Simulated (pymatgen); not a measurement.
# X-ray and neutron powder patterns of MgF₂

MgF₂ in the orthorhombic space group Pnnm, with a = 4.644 Å, b = 4.735 Å and c = 3.092 Å (computed by DFT). The two patterns below are simulations from the same structure, for Co Kα radiation (1.7903 Å) and neutrons of 2.52 Å (without magnetic scattering). The axis d doesn’t depend on the wavelength, so lines of the same planes stand at the same place.

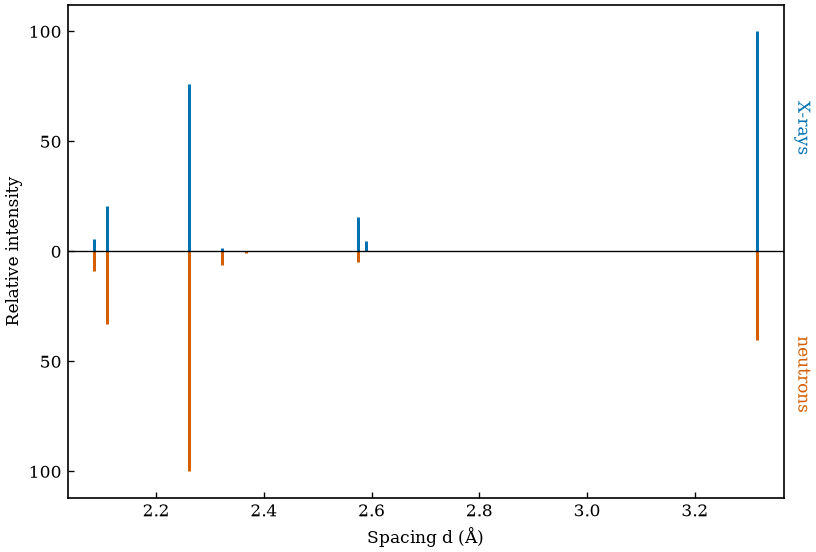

In the range that both cover, (110) (d = 3.316 Å) is the strongest line with X-rays and (111) (d = 2.261 Å) with neutrons. (110) goes from 100 % with X-rays to 40 % with neutrons. X-rays scatter from electrons, so Mg with 12 of them outweighs F with 9, and the atoms' scattering falls off towards small d. Neutrons scatter from nuclei, without such a fall-off, and with scattering lengths that have nothing to do with the number of electrons: 5.4 fm for Mg and 5.7 fm for F. The X-ray pattern was computed with B factors of 1.5 to 2.0 Å², the neutron pattern with the atoms at rest. Both patterns are scaled to their strongest line in the range shown; lines under about 0.5 % are missing. This is not the usual form of MgF₂, which has the space group P4₂/mnm.

Run times and hardware (pymatgen, MgF2), all on 1 thread of Arm Neoverse N1, shared host:

| run | wall time |
| --- | --- |
| X-ray powder pattern | 2 s |
| neutron powder pattern | 1.9 s |
